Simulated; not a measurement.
# Optical spectrum of Ba2SrN2, level by level

How far do the settings move the optical read-outs of Ba2SrN2?

Program: an electronic-structure code. Level of theory: DFT, PBE, plane-wave PAW, default files, scalar-relativistic, independent-particle optical response without local fields. Results are calculated unless marked as measured.

## 1. Starting point

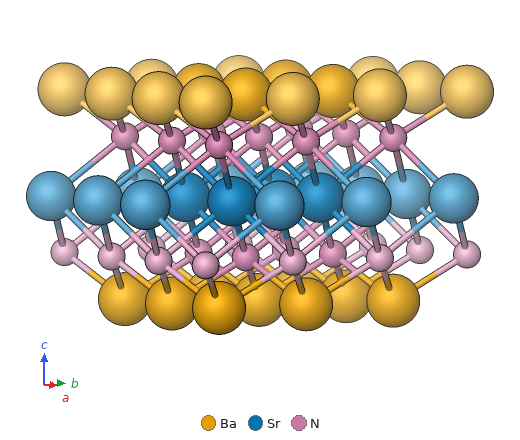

The cell as given, from the side, with the c axis up (barium orange, strontium blue, nitrogen pink). 2×2×1 cells are drawn. Some periodic images of atoms are drawn too.

The cell holds 5 atoms: 2 Ba, 1 Sr and 2 N. Cell: a = 3.931 Å, b = 3.931 Å, c = 35.819 Å, α = 90.0°, β = 90.0°, γ = 120.0°. It derives from Ba2SrN2. One layer cut from layered Ba2SrN2. Vacuum lies along c. The height across the vacuum is the one that the program set for its solve, not the one typed.

## 2. Relaxation

The structure was built or cut out here, so it is relaxed before any spectrum is computed.

This step: DFT, PBE, plane-wave PAW, default files, scalar-relativistic, relaxation.

File input.yaml:

```yaml
crystal:
  lattice:
    - [3.93057361, 0.0, 0.0]
    - [-1.96528681, 3.4039766, 0.0]
    - [0.0, 0.0, 22.00948249]
  atoms:
    - { symbol: Ba, position: [0.0, 0.0, 0.3634797] }
    - { symbol: Ba, position: [0.33333333, 0.66666667, 0.6365203] }
    - { symbol: Sr, position: [0.66666667, 0.33333333, 0.5] }
    - { symbol: "N", position: [0.0, 0.0, 0.57712873] }
    - { symbol: "N", position: [0.33333333, 0.66666667, 0.42287127] }
  periodic: [true, true, false]
kpoints:
  mp_grid: { grid: [8, 8, 1] }
scf:
  occupations: { method: fermi_dirac, width: 0.05 }
hamiltonian:
  xc: pbe
  pseudopotentials: { kind: paw }
output:
  forces: true
  stress: true
relax:
  f_tol: 0.02
  max_steps: 50
  cell: {}
```

The run is started by

```bash
$ dft run input.yaml --threads 4 --pin off --max-ram 8192MiB --backend cpu --events-out ev --progress --plain --runs-dir out
```

Numbers of over 12 decimals in the logs are rounded to 6 here.

The log of the run:

```text
[...]
cell:  # Å, volume = 472.3311 Å³
    - [3.902127, 2.865859509288268e-9, 0]
    - [-1.951064, 3.379341, 0]
    - [0, 0, 35.818965]
  atoms:
    - { symbol: Ba, position: [1.902563827210964e-17, -3.537529006273603e-17, 0.224239] }
    - { symbol: Ba, position: [0.333333, 0.666667, 0.390226] }
    - { symbol: Sr, position: [0.666667, 0.333333, 0.307232] }
    - { symbol: N, position: [1.8740159148388876e-17, -3.5660769186456783e-17, 0.355030] }
    - { symbol: N, position: [0.333333, 0.666667, 0.259435] }
[key lines of the parts left out:]
SCF converged after 8 iterations
Free energy (F): -16213.463934 eV
Fermi energy:    -1.915535 eV
P = ½ c Tr σ = -0.0033 N/m
```

Run time: 9.3 s. Hardware: 4 threads of AMD EPYC 9R45, shared host; peak memory 0.9 GiB.

With the open boundary the program solves in a cell lengthened to 35.8 Å along the normal; volumes below are of that cell.

The steps of the relaxation:

| step | energy less that of the first step (eV) | largest force component (eV/Å) | volume (Å³) |
| --- | --- | --- | --- |
| 1 | 0.0000 | 0.3641 | 479.24 |
| 2 | 0.1992 | 1.2777 | 475.08 |
| 3 | -0.0235 | 0.0413 | 476.24 |
| 4 | -0.0246 | 0.0303 | 475.33 |
| 5 | -0.0261 | 0.0044 | 472.77 |
| 6* | -0.0248 | 0.0043 | 472.77 |
| 7 | -0.0249 | 0.0000 | 472.33 |
| 8* | -0.0248 | 0.0000 | 472.33 |

Relaxation steps marked * repeat the geometry before them on a plane-wave basis chosen anew for their cell, so energy and pressure can jump there. Relaxation step 2 was tried and not accepted.

Forces are held to the 12 operations that the run works with; a distortion that breaks them can't arise in this run.

| cell as run | before | after | change |
| --- | --- | --- | --- |
| a (Å) | 3.931 | 3.902 | -0.7 % |
| b (Å) | 3.931 | 3.902 | -0.7 % |

The atoms that moved most (Å, along periodic axes as changes of fractional coordinates times the final cell, across vacuum about the mean position):

| atom | dx | dy | dz | length |
| --- | --- | --- | --- | --- |
| Ba1 | 0.000 | 0.000 | 0.032 | 0.032 |
| Ba2 | 0.000 | 0.000 | -0.032 | 0.032 |
| N5 | 0.000 | 0.000 | -0.014 | 0.014 |
| N4 | 0.000 | 0.000 | 0.014 | 0.014 |

Final coordinates:

```xyz
5
Lattice="3.9021 0.0000 0.0000 -1.9511 3.3793 0.0000 0.0000 0.0000 35.8190" Properties=species:S:1:pos:R:3
Ba    0.0000    0.0000    8.0320
Ba    0.0000    2.2529   13.9775
Sr    1.9511    1.1264   11.0047
N     0.0000    0.0000   12.7168
N     0.0000    2.2529    9.2927
```

The relaxation ends with a largest force component of 3.4e-5 eV/Å.

## 3. Spectrum

The spectrum is a sum over vertical transitions between filled and empty bands at the fixed density, so many empty bands are needed.

This step: DFT, PBE, plane-wave PAW, default files, scalar-relativistic, independent-particle optical response without local fields.

File input.yaml:

```yaml
crystal:
  lattice:
    - [3.9021273572, 2.9e-09, 0.0]
    - [-1.9510636811, 3.3793414187, 0.0]
    - [0.0, 0.0, 20.95]
  atoms:
    - { symbol: Ba, position: [0.0, 0.0, 0.3581032631] }
    - { symbol: Ba, position: [0.3333333333, 0.6666666667, 0.6418967369] }
    - { symbol: Sr, position: [0.6666666667, 0.3333333333, 0.5] }
    - { symbol: "N", position: [0.0, 0.0, 0.581721346] }
    - { symbol: "N", position: [0.3333333333, 0.6666666667, 0.418278654] }
kpoints:
  mp_grid: { grid: [10, 10, 1] }
scf:
  occupations: { method: fermi_dirac, width: 0.1 }
hamiltonian:
  xc: pbe
  pseudopotentials: { kind: paw }
output:
  optics:
    e_range: [0, 20]
    de: 0.05
    sigma: 0.1
    drude_damping: 0.05
    nscf_kmesh: { grid: [15, 15, 1] }
    bands: { spectra_wanted_up_to: 20 }
```

The log of the run:

```text
[...]
Crystal: 5 atoms, lattice volume = 276.260 Å³
Basis set: ecut = 420 eV, 5447 PW (Γ)
Bands: 25, of which v1, the nominal top of the filled ones, is band 20 counted from 1 (19 counted from 0)
[...]
k-points: 14 of 100
[...]
SCF 1 converged in 13 iterations: F = -16213.482794 eV  dr2 = 7.53e-13
[...]
SCF converged after 13 iterations
Free energy (F): -16213.482794 eV
[...]
Fermi energy:    2.873954 eV
[...]
(head of the table of spectra)
# eps_inf(xx yy zz) = 7.563266 7.563266 5.113235
# eps_inf_bands = all
# eps_inf_summed_bands(xx yy zz) = 7.551903 7.551903 5.101629
# eps_inf_completed(xx yy zz) = 7.563266 7.563266 5.113235
# k_sum = mesh_cells
# eps2_relative_error = 0.0003
# eps_inf_relative_error = 0.0038
# smearing_carriers = left_out (output.optics.smearing_carriers)
# f_sum_n_eff(xx yy zz) = 35.066467 35.066467 35.102190 of n_electrons = 40.000000
# f_sum_n_eff_momentum_only(xx yy zz) = 34.255645 34.255645 34.109652
# n_bands = 133
# n_bands_set_by = photon_energy
# valid_up_to_ev = 26.333734
# evaluated_top_ev = 61.750000
# all_electron_strengths = true
# band_completion = completed
# lanczos_steps = 6
# wanted_up_to_ev = 20.000000
# change_inside_cells = 0.0002 (estimated)
```

Elapsed: 67 s, on 4 threads; peak memory 2.5 GiB.

Numbers from this step:

| Quantity | Value |
| --- | --- |
| static polarisability along x | 10.94 Å |
| onset (0.5 % absorbance, or the direct gap if higher) | 0.4547 eV |
| strongest absorbance peak | 3.208 eV |
| peak absorbance | 21.80 % |
| least direct gap on the mesh | 0.4547 eV |
| bands summed | 133 |
| spectra valid up to | 26.33 eV |
| program's estimate of the k-sum error in Im epsilon | 0.03 % |
| electrons in the f-sum | 35.07 |

The absorbance of the free sheet, E ∥ x or y has structure finer than the step of the table below, so its rows give means over 1 eV, whole bins alone (the curve runs from 0 to 20 eV). Peaks (eV: height): 3.2: 21.8, 5.5: 11.2, 7.2: 10.8, 8.8: 10.9, 14.7: 15.9, 18.0: 14.0, 18.8: 14.1.

Table of absorbance of the free sheet, E ∥ x or y by photon energy; means over each step:

| photon energy (eV) | absorbance of the free sheet, E ∥ x or y (%) |
| --- | --- |
| 1 | 3.50 |
| 2 | 6.38 |
| 3 | 15.3 |
| 4 | 9.19 |
| 5 | 8.63 |
| 6 | 9.06 |
| 7 | 9.18 |
| 8 | 8.65 |
| 9 | 9.51 |
| 10 | 4.63 |
| 11 | 4.11 |
| 12 | 5.58 |
| 13 | 5.80 |
| 14 | 10.3 |
| 15 | 12.2 |
| 16 | 11.3 |
| 17 | 11.0 |
| 18 | 11.7 |
| 19 | 13.0 |

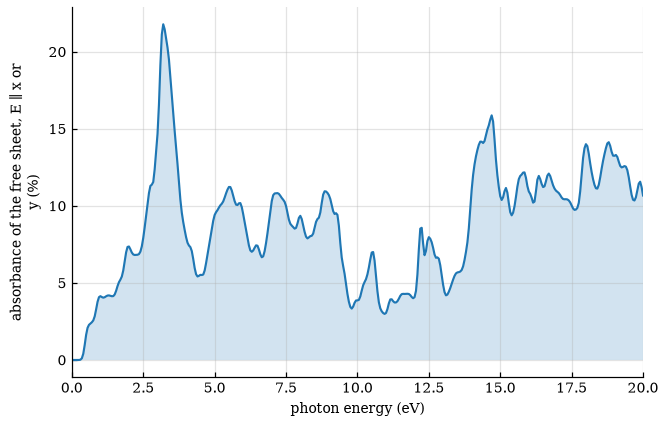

Absorbance of the free sheet, E ∥ x or y against photon energy.

## 4. Sum at the mesh points, 14×14×1

Without k·p interpolation the sum runs over the mesh points alone, as most programs do it; it is cheaper and noisier.

input.yaml: that of step 3 with these lines changed.

```diff
@@ -24,3 +24,4 @@
     drude_damping: 0.05
-    nscf_kmesh: { grid: [15, 15, 1] }
+    nscf_kmesh: { grid: [14, 14, 1] }
+    kdotp_interpolation: "off"
     bands: { spectra_wanted_up_to: 20 }
```

The log of the run:

```text
[...]
Crystal: 5 atoms, lattice volume = 276.260 Å³
Basis set: ecut = 420 eV, 5447 PW (Γ)
Bands: 25, of which v1, the nominal top of the filled ones, is band 20 counted from 1 (19 counted from 0)
[...]
k-points: 14 of 100
[...]
SCF 1 converged in 13 iterations: F = -16213.482794 eV  dr2 = 7.53e-13
[...]
SCF converged after 13 iterations
Free energy (F): -16213.482794 eV
[...]
Fermi energy:    2.873954 eV
[...]
(head of the table of spectra)
# n_periodic_directions = 3
# eps1_interband_at_0(xx yy zz xy xz yz) = 16.432073 16.432073 8.195886 -0.000000 0.000000 0.000000
# eps1_interband_at_0_completed(xx yy zz) = 16.442686 16.442686 8.206688
# k_sum = mesh_points (output.optics.kdotp_interpolation: off)
# f_sum_interband_n_eff(xx yy zz) = 35.112066 35.112066 35.263582
# f_sum_interband_n_eff_momentum_only(xx yy zz) = 34.266422 34.266422 34.263602
# fermi_ev = 2.873291
# fermi_mp_grid = 14 14 1
# fermi_mp_shift = 0 0 0
# occupation_method = fermi_dirac
# smearing_width_ev = 1e-1
# intraband_participation_number = 25.493594 of 196 mesh points
# intraband_mesh_spread = 0.811899
# f_sum_n_eff(xx yy zz) = 35.225562 35.225562 35.263909 of n_electrons = 40.000000
# n_bands = 137
# n_bands_set_by = photon_energy
# valid_up_to_ev = 26.740458
# evaluated_top_ev = 62.200000
# all_electron_strengths = true
# band_completion = completed
```

It took 8.3 s on 4 threads; peak memory 1.1 GiB; 30 s of CPU time.

## 5. Line width, 0.3 eV

The broadening is typed; it stands in for lifetimes and for the finite mesh, and it sets peak heights.

input.yaml: that of step 4 with these lines changed.

```diff
@@ -22,6 +22,5 @@
     de: 0.05
-    sigma: 0.1
+    sigma: 0.3
     drude_damping: 0.05
-    nscf_kmesh: { grid: [14, 14, 1] }
-    kdotp_interpolation: "off"
+    nscf_kmesh: { grid: [15, 15, 1] }
     bands: { spectra_wanted_up_to: 20 }
```

The log of the run:

```text
[...]
Crystal: 5 atoms, lattice volume = 276.260 Å³
Basis set: ecut = 420 eV, 5447 PW (Γ)
Bands: 25, of which v1, the nominal top of the filled ones, is band 20 counted from 1 (19 counted from 0)
[...]
k-points: 14 of 100
[...]
SCF 1 converged in 13 iterations: F = -16213.482794 eV  dr2 = 7.53e-13
[...]
SCF converged after 13 iterations
Free energy (F): -16213.482794 eV
[...]
Fermi energy:    2.873954 eV
[...]
(head of the table of spectra)
# eps_inf(xx yy zz) = 7.907479 7.907479 5.172503
# eps_inf_bands = all
# eps_inf_summed_bands(xx yy zz) = 7.897960 7.897960 5.162997
# eps_inf_completed(xx yy zz) = 7.907479 7.907479 5.172503
# k_sum = mesh_cells
# eps2_relative_error = 0.0004
# eps_inf_relative_error = 0.0038
# smearing_carriers = left_out (output.optics.smearing_carriers)
# f_sum_n_eff(xx yy zz) = 35.468707 35.468707 35.551398 of n_electrons = 40.000000
# f_sum_n_eff_momentum_only(xx yy zz) = 34.571945 34.571945 34.475129
# n_bands = 145
# n_bands_set_by = photon_energy
# valid_up_to_ev = 27.728243
# evaluated_top_ev = 65.450000
# all_electron_strengths = true
# band_completion = completed
# lanczos_steps = 5
# wanted_up_to_ev = 20.000000
# change_inside_cells = 0.0001 (estimated)
```

Wall time 54 s (4 threads); peak memory 2.5 GiB; 3.4 min of CPU time.

Read-outs, printed or worked out from the files:

| Property | Result |
| --- | --- |
| static polarisability along x | 11.52 Å |
| strongest absorbance peak | 3.286 eV |
| peak absorbance | 18.86 % |
| bands summed | 145 |
| spectra valid up to | 27.73 eV |
| program's estimate of the k-sum error in Im epsilon | 0.04 % |
| electrons in the f-sum | 35.47 |

The absorbance of the free sheet has structure finer than the step of the table below, so its rows give means over 1 eV, whole bins alone (the curve runs from 0 to 20 eV). Peaks (eV: height): base run 3.2: 21.8, 5.5: 11.2, 7.2: 10.8, 8.8: 10.9, 14.7: 15.9, 18.0: 14.0, 18.8: 14.1; line width, 0.3 eV 3.3: 18.9, 5.5: 10.6, 7.2: 10.3, 12.4: 7.35, 14.6: 14.5, 18.9: 13.4.

The runs together. Table of absorbance of the free sheet by photon energy; means over each step:

| photon energy (eV) | base run (%) | line width, 0.3 eV (%) |
| --- | --- | --- |
| 1 | 3.50 | 3.39 |
| 2 | 6.38 | 6.51 |
| 3 | 15.3 | 14.8 |
| 4 | 9.19 | 9.83 |
| 5 | 8.63 | 8.62 |
| 6 | 9.06 | 9.08 |
| 7 | 9.18 | 9.11 |
| 8 | 8.65 | 8.85 |
| 9 | 9.51 | 9.21 |
| 10 | 4.63 | 4.89 |
| 11 | 4.11 | 4.17 |
| 12 | 5.58 | 5.55 |
| 13 | 5.80 | 5.88 |
| 14 | 10.3 | 10.3 |
| 15 | 12.2 | 12.2 |
| 16 | 11.3 | 11.2 |
| 17 | 11.0 | 11.0 |
| 18 | 11.7 | 11.8 |
| 19 | 13.0 | 12.8 |

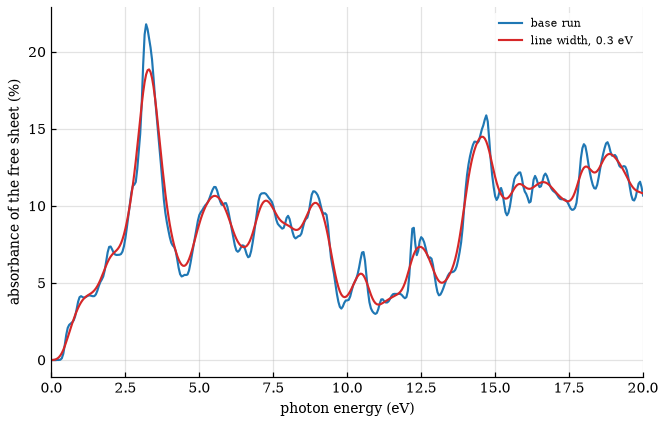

Absorbance of the free sheet against photon energy.

The static polarisability goes from 10.9 to 11.5 Å, the least direct gap stays at 0.455 eV, the onset stays at 0.455 eV and the strongest peak goes from 3.21 to 3.29 eV, at about the same cost.

## 6. A changed input

In this try the input is made faulty on purpose, to show what that does.

input.yaml: that of step 5 with these lines changed.

```diff
@@ -15,2 +15,3 @@
   occupations: { method: fermi_dirac, width: 0.1 }
+  max_iter: 60
 hamiltonian:
@@ -21,4 +22,4 @@
     e_range: [0, 20]
-    de: 0.05
-    sigma: 0.3
+    de: 1.0
+    sigma: 0.05
     drude_damping: 0.05
```

The log of the run:

```text
[...]
Crystal: 5 atoms, lattice volume = 276.260 Å³
Basis set: ecut = 420 eV, 5447 PW (Γ)
Bands: 25, of which v1, the nominal top of the filled ones, is band 20 counted from 1 (19 counted from 0)
Symmetry: 12 space group operations
[...]
k-points: 14 of 100
[...]
SCF iter   1: F=—  HF=-16213.482942 eV  |F-HF|=—  |Δ(HF+E_count)|=         —  Δρ=2.80e-3  dr2=5.51e-2  ethr=1.77e-3  ⟨swp⟩=11.3  Hψ=2251  notcnv=0
[...]
SCF iter  13: F=-16213.482794 eV  HF=-16213.482794 eV  |F-HF|=1.46e-11  |Δ(HF+E_count)|=    0.00e0  Δρ=6.56e-9  dr2=7.53e-13  ethr=1.00e-12  ⟨swp⟩=1.5  Hψ=776  notcnv=0
SCF 1 converged in 13 iterations: F = -16213.482794 eV  dr2 = 7.53e-13
[...]
NSCF: frozen V_eff on 27 k-points
[...]
output.optics: what the bands over the 131 summed would add to eps1, eps2 and the energy-loss function is held between a lower and an upper bound (6 Lanczos steps). eps1, eps2 and their loss function (loss_summed_bands) are given on every row as the summed bands alone make them. Along an axis, on a row where the two bounds hold the loss function to about 1 % of the greater of itself and 0.5 % of |1/eps|, its cell (loss_completed) is given, with the completed eps1 and eps2 that it is formed of (a cell that is left empty reads nan in the table and null in the record). The two bounds hold it so along every axis on all 21 rows up to 20.000 eV. [rest of the remark cut]
SCF converged after 13 iterations
Free energy (F): -16213.482794 eV
[...]
Internal energy: -16213.424984 eV  (E = F + TS)
E sigma→0 (E₀):  -16213.453889 eV
Entropy (-TS):   -0.057811 eV (-11.562 meV/atom)
Fermi energy:    2.873954 eV
[...]
--- Band table (eV; the first three rows and the last of 14) ---
  k-point 0: bands = [... 16 lower, 1.9257, 1.9257, 2.2677, 2.2677, 2.7224, 2.8928, 4.4445, 5.2479, ... 1 higher]
  k-point 1: bands = [... 16 lower, 1.9823, 1.9842, 2.1579, 2.3095, 2.9843, 3.0310, 4.6234, 5.3550, ... 1 higher]
  k-point 2: bands = [... 16 lower, 1.8478, 2.1161, 2.3174, 2.4042, 3.3709, 3.4138, 5.0380, 5.5412, ... 1 higher]
  k-point 13: bands = [... 16 lower, 2.3786, 2.4182, 2.4890, 2.4913, 5.1346, 5.1510, 5.3021, 5.4499, ... 1 higher]
```

Elapsed: 67 s, on 4 threads; peak memory 2.6 GiB.

The run finished. A setting was moved off its sound value on purpose, so it serves as a test and not as the result.

The fault put into the input: rows far coarser than the lines (output.optics.de = 1.0 and output.optics.sigma = 0.05).

The cure is to go back to the base run's input.

## 7. Coarser mesh, 9×9×1

A change of the response mesh tests the sum over the zone.

input.yaml: that of step 6 with these lines changed.

```diff
@@ -15,3 +15,2 @@
   occupations: { method: fermi_dirac, width: 0.1 }
-  max_iter: 60
 hamiltonian:
@@ -22,6 +21,6 @@
     e_range: [0, 20]
-    de: 1.0
-    sigma: 0.05
+    de: 0.05
+    sigma: 0.1
     drude_damping: 0.05
-    nscf_kmesh: { grid: [15, 15, 1] }
+    nscf_kmesh: { grid: [9, 9, 1] }
     bands: { spectra_wanted_up_to: 20 }
```

The log of the run:

```text
[...]
Crystal: 5 atoms, lattice volume = 276.260 Å³
Basis set: ecut = 420 eV, 5447 PW (Γ)
Bands: 25, of which v1, the nominal top of the filled ones, is band 20 counted from 1 (19 counted from 0)
[...]
k-points: 14 of 100
[...]
SCF 1 converged in 13 iterations: F = -16213.482794 eV  dr2 = 7.53e-13
[...]
SCF converged after 13 iterations
Free energy (F): -16213.482794 eV
[...]
Fermi energy:    2.873954 eV
[...]
(head of the table of spectra)
# eps_inf(xx yy zz) = 7.563477 7.563477 5.113361
# eps_inf_bands = all
# eps_inf_summed_bands(xx yy zz) = 7.551699 7.551699 5.101324
# eps_inf_completed(xx yy zz) = 7.563477 7.563477 5.113361
# k_sum = mesh_cells
# eps2_relative_error = 0.0005
# eps_inf_relative_error = 0.0038
# smearing_carriers = left_out (output.optics.smearing_carriers)
# f_sum_n_eff(xx yy zz) = 34.994723 34.994723 35.022245 of n_electrons = 40.000000
# f_sum_n_eff_momentum_only(xx yy zz) = 34.195269 34.195269 34.042541
# n_bands = 131
# n_bands_set_by = photon_energy
# valid_up_to_ev = 25.960462
# evaluated_top_ev = 61.400000
# all_electron_strengths = true
# band_completion = completed
# lanczos_steps = 6
# wanted_up_to_ev = 20.000000
# change_inside_cells = 0.0003 (estimated)
```

Elapsed: 46 s, on 4 threads; peak memory 1.7 GiB; 2.9 min of CPU time.

Numbers from this step:

* static polarisability along x: 10.94 Å
* strongest absorbance peak: 3.208 eV
* peak absorbance: 21.80 %
* bands summed: 131
* spectra valid up to: 25.96 eV
* program's estimate of the k-sum error in Im epsilon: 0.05 %
* electrons in the f-sum: 34.99

The absorbance of the free sheet has structure finer than the step of the table below, so its rows give means over 1 eV, whole bins alone (the curve runs from 0 to 20 eV). Peaks (eV: height): base run 3.2: 21.8, 5.5: 11.2, 7.2: 10.8, 8.8: 10.9, 14.7: 15.9, 18.0: 14.0, 18.8: 14.1; coarser mesh, 9×9×1 3.2: 21.8, 5.5: 11.2, 7.2: 10.8, 8.8: 10.9, 14.7: 15.9, 18.0: 14.0, 18.8: 14.1.

The runs together. The absorbance of the free sheet by photon energy; means over each step:

| photon energy (eV) | base run (%) | coarser mesh, 9×9×1 (%) |
| --- | --- | --- |
| 1 | 3.50 | 3.50 |
| 2 | 6.38 | 6.38 |
| 3 | 15.3 | 15.3 |
| 4 | 9.19 | 9.19 |
| 5 | 8.63 | 8.63 |
| 6 | 9.06 | 9.06 |
| 7 | 9.18 | 9.18 |
| 8 | 8.65 | 8.65 |
| 9 | 9.51 | 9.50 |
| 10 | 4.63 | 4.63 |
| 11 | 4.11 | 4.11 |
| 12 | 5.58 | 5.58 |
| 13 | 5.80 | 5.80 |
| 14 | 10.3 | 10.3 |
| 15 | 12.2 | 12.2 |
| 16 | 11.3 | 11.3 |
| 17 | 11.0 | 11.0 |
| 18 | 11.7 | 11.7 |
| 19 | 13.0 | 13.0 |

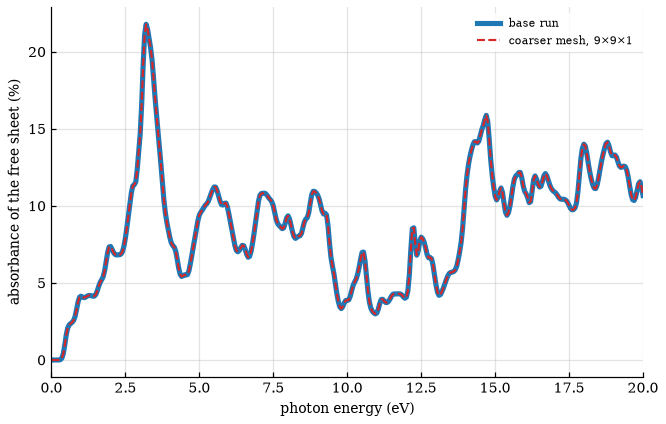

Absorbance of the free sheet against photon energy.

The static polarisability stays at 10.9 Å, the least direct gap stays at 0.455 eV, the onset stays at 0.455 eV and the strongest peak stays at 3.21 eV, in 69 % of the base run's time.

[end of part 1 of 2]

[Logs are printed without paths, hosts, clocks, repeated set-up lines and the standing remarks that a program may print on its own settings, such as how far it seeks lower states.]

[Hosts, paths, dates, database ids (printed as entryN), source tags and the programs' standing remarks are cut or masked in the printed files.]
